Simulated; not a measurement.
# C₂ (triplet): from Hartree-Fock to the top rungs, cc-pVDZ, part 2 of 2

Gaussian basis; cc-pVDZ, core rule «outside noble gas», up to 2 orbitals frozen. Earlier steps stand in the parts before.

## 11. CCSDTQ on UHF

in.yaml reads:

```yaml
crystal:
  periodic: [false, false, false]
  atoms:
    - {symbol: C, position_ang: [0.000000, 0.000000, 0.000000]}
    - {symbol: C, position_ang: [0.000000, 0.000000, 1.246204]}
basis:
  gaussian: {orbitals: cc-pVDZ}
magnetization: {spin_polarized: true, initial_magnetization: 2}
correlation: {method: ccsdtq, electrons: outside_noble_gas}
```

Launch:

```
$ dft run in.yaml --threads 2 --pin off --events-out ev --progress --plain --max-ram 24576MiB --backend cuda --devices 0, --max-vram 18GiB
```

Standard output (excerpt; [...] marks lines left out):

```text
Functional definition: HF
  name "HF"
  cite "Fock, Z. Phys. 61, 126 (1930) doi:10.1007/BF01340294"
  parent pbe
[...]
497 factors; integrals over basis functions are off by at most 1.6e-7 eV
[...]
mean field -2054.14226916 eV, -75.4883360439 hartree, gradient 4.5e-8 eV, S^2 2.126464; 21 other end points of the search recorded, 0 dependent functions left out
determinant -2054.14226916 eV, -75.4883360439 hartree, with singles and doubles -2059.86803196 eV, -75.6987539456 hartree
determinant -2054.14170209 eV, -75.4883152044 hartree, with singles and doubles -2059.60745796 eV, -75.6891780281 hartree
determinant -2054.03629327 eV, -75.4844415020 hartree, with singles and doubles -2059.88384129 eV, -75.6993349282 hartree
determinant -2053.98997239 eV, -75.4827392411 hartree, with singles and doubles -2058.99936618 eV, -75.6668310671 hartree
[...]
determinant -2054.14226916 eV, -75.4883360439 hartree, with singles and doubles -2059.92641977 eV, -75.7008996584 hartree
determinant -2054.14170209 eV, -75.4883152044 hartree, with singles and doubles -2059.92863964 eV, -75.7009812368 hartree
determinant -2054.03629327 eV, -75.4844415020 hartree, with singles and doubles -2059.94477167 eV, -75.7015740780 hartree
determinant -2053.84445148 eV, -75.4773914462 hartree, with singles and doubles -2059.96158748 eV, -75.7021920478 hartree
2 core orbitals not correlated: weight in the atoms' cores, before any rotation towards them, 1.000 or more for the frozen orbitals, at most 0.000 for the correlated occupied ones
reference -2053.84445148 eV, -75.4773914462 hartree; 5, 3 occupied and 21, 23 virtual orbitals, 497 factors
second order -5.54774046 eV of doubles, -0.00000000 eV of singles
cycle   1  -5.76681354 eV  change   -3.3e-1 eV  update   9.0e-2
[...]
cycle  19  -6.50622967 eV  change    3.0e-7 eV  update   2.3e-7
WARN: these amplitudes may be one of several solutions (largest doubles amplitude 0.15, level shift 0.55 eV)
Total energy: -2060.35068115 eV, -75.7164909765 hartree
```

Run time: 30 s. Hardware: 1 × H100 (card shared with other runs) with 2 threads of AMD EPYC 7R13, shared host; peak host memory 0.83 GiB.

From the report: ⟨S²⟩ of the determinant 2.012 (pure triplet: 2.00); correlation -6.5062 eV; T1 0.018; largest double amplitude 0.15. The report flags that the cluster equations may have other roots.

## 12. CASSCF and MRCISD+Q, 8 electrons in 8 orbitals

in.yaml reads:

```yaml
crystal:
  periodic: [false, false, false]
  atoms:
    - {symbol: C, position_ang: [0.000000, 0.000000, 0.000000]}
    - {symbol: C, position_ang: [0.000000, 0.000000, 1.246204]}
basis:
  gaussian: {orbitals: cc-pVDZ}
magnetization: {spin_polarized: false, initial_magnetization: 2}
correlation: {method: fic_mrcisd_q, electrons: outside_noble_gas, active_space: {window: {electrons: 8, orbitals: 8}, shells: [{species: C, l: s, shell: 2}, {species: C, l: p, shell: 2}]}}
```

Launch:

```
$ dft run in.yaml --threads 1 --pin off --events-out ev --progress --plain --max-ram 4096MiB --backend cpu
```

Standard output (excerpt; [...] marks lines left out):

```text
Functional definition: HF
  name "HF"
  cite "Fock, Z. Phys. 61, 126 (1930) doi:10.1007/BF01340294"
  parent pbe
[...]
497 factors; integrals over basis functions are off by at most 1.6e-7 eV
[...]
mean field -2053.92198745 eV, -75.4802408405 hartree, gradient 1.6e-6 eV, S^2 2.000000; 14 other end points of the search recorded, 0 dependent functions left out
reference -2053.92198745 eV, -75.4802408405 hartree; 7, 5 occupied and 21, 23 virtual orbitals, 497 factors
state -2057.09603396 eV, -75.5968848982 hartree
contracted CI cycle   1: correlation 0.00000000 eV, 0.0000000000 hartree, residual 1.49e1 eV
contracted CI cycle   2: correlation -3.02548703 eV, -0.1111845974 hartree, residual 2.65e0 eV
contracted CI cycle   3: correlation -3.11366055 eV, -0.1144249146 hartree, residual 4.52e-1 eV
contracted CI cycle   4: correlation -3.11668130 eV, -0.1145359252 hartree, residual 9.77e-2 eV
contracted CI cycle   5: correlation -3.11681712 eV, -0.1145409164 hartree, residual 2.28e-2 eV
contracted CI cycle   6: correlation -3.11682406 eV, -0.1145411717 hartree, residual 5.10e-3 eV
contracted CI cycle   7: correlation -3.11682439 eV, -0.1145411838 hartree, residual 1.17e-3 eV
state -2057.09603396 eV, -75.5968848982 hartree; corrected -2060.36411793 eV, -75.7169847688 hartree
Total energy: -2060.36411793 eV, -75.7169847688 hartree
Checks for a lower state left out: starts, orbital_swaps
```

Run time: 3 s. Hardware: 1 thread of AMD EPYC 7R13, shared host.

From the report: 608 determinants; active occupations 1.98, 1.92, 1.91, 1.04, 0.97, 0.08, 0.07, 0.02.

## 13. CASSCF and NEVPT2, 8 electrons in 8 orbitals

in.yaml reads:

```yaml
crystal:
  periodic: [false, false, false]
  atoms:
    - {symbol: C, position_ang: [0.000000, 0.000000, 0.000000]}
    - {symbol: C, position_ang: [0.000000, 0.000000, 1.246204]}
basis:
  gaussian: {orbitals: cc-pVDZ}
magnetization: {spin_polarized: false, initial_magnetization: 2}
correlation: {method: sc_nevpt2, electrons: outside_noble_gas, active_space: {window: {electrons: 8, orbitals: 8}, shells: [{species: C, l: s, shell: 2}, {species: C, l: p, shell: 2}]}}
```

Launched as before.

Standard output (excerpt; [...] marks lines left out):

```text
Functional definition: HF
  name "HF"
  cite "Fock, Z. Phys. 61, 126 (1930) doi:10.1007/BF01340294"
  parent pbe
[...]
497 factors; integrals over basis functions are off by at most 1.6e-7 eV
[...]
mean field -2053.92198745 eV, -75.4802408405 hartree, gradient 1.6e-6 eV, S^2 2.000000; 14 other end points of the search recorded, 0 dependent functions left out
reference -2053.92198745 eV, -75.4802408405 hartree; 7, 5 occupied and 21, 23 virtual orbitals, 497 factors
state -2057.09603396 eV, -75.5968848982 hartree
state -2057.09603396 eV, -75.5968848982 hartree; corrected -2059.67766732 eV, -75.6917581745 hartree
Total energy: -2059.67766732 eV, -75.6917581745 hartree
Checks for a lower state left out: starts, orbital_swaps
```

Run time: 2.2 s. Hardware: 1 thread of AMD EPYC 7R13, shared host.

From the report: 608 determinants; active occupations 1.98, 1.92, 1.91, 1.04, 0.97, 0.08, 0.07, 0.02.

## 14. Full CI

in.yaml reads:

```yaml
crystal:
  periodic: [false, false, false]
  atoms:
    - {symbol: C, position_ang: [0.000000, 0.000000, 0.000000]}
    - {symbol: C, position_ang: [0.000000, 0.000000, 1.246204]}
basis:
  gaussian: {orbitals: cc-pVDZ}
magnetization: {spin_polarized: false, initial_magnetization: 2}
correlation: {method: fci, electrons: outside_noble_gas}
```

Launch:

```
$ dft run in.yaml --threads 2 --pin off --events-out ev --progress --plain --max-ram 24576MiB --backend cuda --devices 0, --max-vram 18GiB
```

Standard output (excerpt; [...] marks lines left out):

```text
Functional definition: HF
  name "HF"
  cite "Fock, Z. Phys. 61, 126 (1930) doi:10.1007/BF01340294"
  parent pbe
[...]
497 factors; integrals over basis functions are off by at most 1.6e-7 eV
[...]
mean field -2053.92198745 eV, -75.4802408405 hartree, gradient 1.5e-6 eV, S^2 2.000000; 14 other end points of the search recorded, 0 dependent functions left out
[...]
determinant -2053.90705040 eV, -75.4796919138 hartree, with singles and doubles -2058.99643863 eV, -75.6667234816 hartree
determinant -2053.66856795 eV, -75.4709278456 hartree, with singles and doubles -2059.94989332 eV, -75.7017622954 hartree
determinant -2052.91034830 eV, -75.4430637874 hartree, with singles and doubles -2059.04110439 eV, -75.6683649182 hartree
[...]
2 core orbitals not correlated: weight in the atoms' cores, before any rotation towards them, 1.000 or more for the frozen orbitals, at most 0.000 for the correlated occupied ones
reference -2053.90705040 eV, -75.4796919138 hartree; 5, 3 occupied and 21, 23 virtual orbitals, 497 factors
state -2060.35403025 eV, -75.7166140535 hartree
2 core orbitals not correlated: weight in the atoms' cores, before any rotation towards them, 1.000 or more for the frozen orbitals, at most 0.000 for the correlated occupied ones
state -2060.35494367 eV, -75.7166476212 hartree
Total energy: -2060.35494367 eV, -75.7166476212 hartree
```

It took 39 s on 1 × H100 (card shared with other runs) with 2 threads of AMD EPYC 7R13, shared host; peak host memory 0.79 GiB.

From the report: 27,937,448 determinants, symmetry B3u.

## 15. How many determinants matter

Natural occupations of the FCI state about the gap (report; correlated orbitals 1 to 10): 1.968, 1.900, 1.884, 1.033, 0.968, 0.091, 0.066, 0.018, 0.010, 0.009. The count of effectively unpaired electrons, Σ n²(2 − n)², is 2.13; a single determinant of this spin has 2.

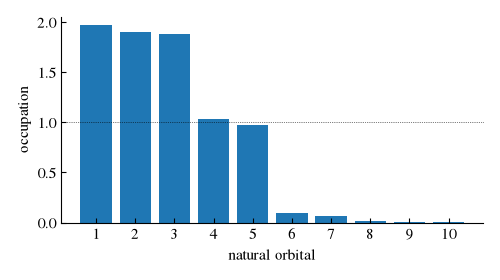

Natural occupations of the FCI state.

## 16. All levels against the top one

The yardstick is full CI for this spin, exact in this basis with these frozen cores. Rows without a time come out of other runs: HF, MP2 and CCSD of CCSD(T), CCSDT of CCSDT(Q), CASSCF and MRCISD of the multireference runs.

Differences are taken before rounding.

```
          method  energy from the lowest RHF (meV)  from FCI (meV)        time
            RMP2                           -5585.5          +847.4            
            UMP2                           -5470.2          +962.8            
            CISD                           -5565.1          +867.9       1.6 s
           RCCSD                           -6028.6          +404.4            
           UCCSD                           -6039.6          +393.4            
        RCCSD(T)                           -6358.7           +74.3       1.9 s
        UCCSD(T)                           -6359.9           +73.1       2.1 s
         BCCD(T)                           -6356.1           +76.9       2.1 s
          RCCSDT                           -6387.7           +45.3            
          UCCSDT                           -6390.0           +42.9            
          CISDTQ                           -6404.8           +28.2        19 s
       RCCSDT(Q)                           -6428.6            +4.4         9 s
       UCCSDT(Q)                           -6429.1            +3.9       7.5 s
         RCCSDTQ                           -6428.0            +5.0  31 s (GPU)
         UCCSDTQ                           -6428.7            +4.3  30 s (GPU)
  CASSCF valence                           -3174.1         +3258.9            
  NEVPT2 valence                           -5755.7          +677.3       2.2 s
  MRCISD valence                           -6290.9          +142.1            
MRCISD+Q valence                           -6442.2            -9.2         3 s
             FCI                           -6433.0               0  39 s (GPU)
```

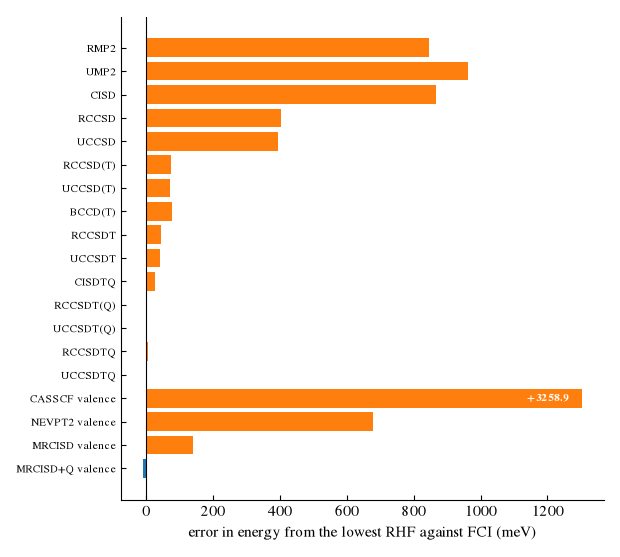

How far each level lands from FCI. Bars with a number in them are cut short.

Some runs used a GPU and others CPU threads alone; cost is compared among the CPU runs only.

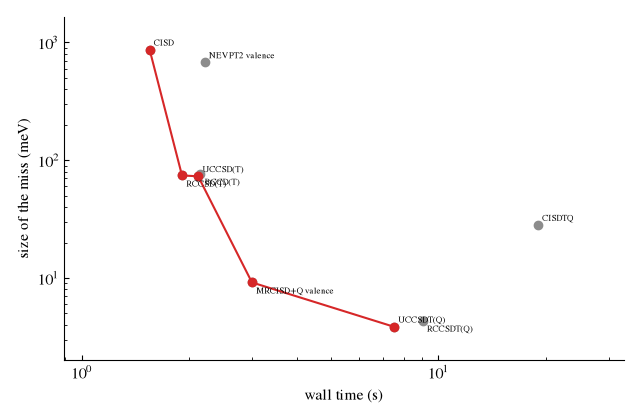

Miss against cost. Red marks the levels that no quicker level drawn beats. Times are from a shared host.

Left out of the table: RHF, UHF (another determinant or state than the rows shown).

The program flags RCCSD(T), UCCSD(T), BCCD(T), RCCSDT(Q), UCCSDT(Q), RCCSDTQ, UCCSDTQ as in doubt (see the logs), so those rows may rest on another solution; read them beside their warnings.

## 17. Outcome

The summary covers parts 1 to 2.

```
                         quantity                                                                     value
         FCI below the RHF energy                                                                -6.4330 eV
                    RMP2 from FCI                                                                +847.4 meV
                    UMP2 from FCI                                                                +962.8 meV
                   RCCSD from FCI                                                                +404.4 meV
                RCCSD(T) from FCI                                                                 +74.3 meV
                UCCSD(T) from FCI                                                                 +73.1 meV
               RCCSDT(Q) from FCI                                                                  +4.4 meV
               UCCSDT(Q) from FCI                                                                  +3.9 meV
          NEVPT2 valence from FCI                                                                +677.3 meV
        MRCISD+Q valence from FCI                                                                  -9.2 meV
levels within 1 kcal/mol (43 meV)  UCCSDT, CISDTQ, RCCSDT(Q), UCCSDT(Q), RCCSDTQ, UCCSDTQ, MRCISD+Q valence
                    T1 diagnostic                                                                     0.020
   effectively unpaired electrons                                                                      2.13
```

RCCSD(T) misses by +74.3 meV, 1.2 % of the correlation energy. MRCISD+Q valence falls below full CI: the +Q correction isn't variational, and the cores differ from full CI's. One determinant dominates. Of the multireference levels listed MRCISD+Q valence comes nearest in total energy (-9.2 meV), which doesn't show that its space is the better one. Coupled cluster took another determinant than the lowest Hartree-Fock one. These misses are within one basis, not against nature; the frozen cores of restricted and unrestricted runs differ, which can shift their rows.

UCCSDT(Q) reaches 3.9 meV from the reference in 7.5 s; the quickest level in the cost chart, CISD, takes 1.6 s and misses by 867.9 meV.
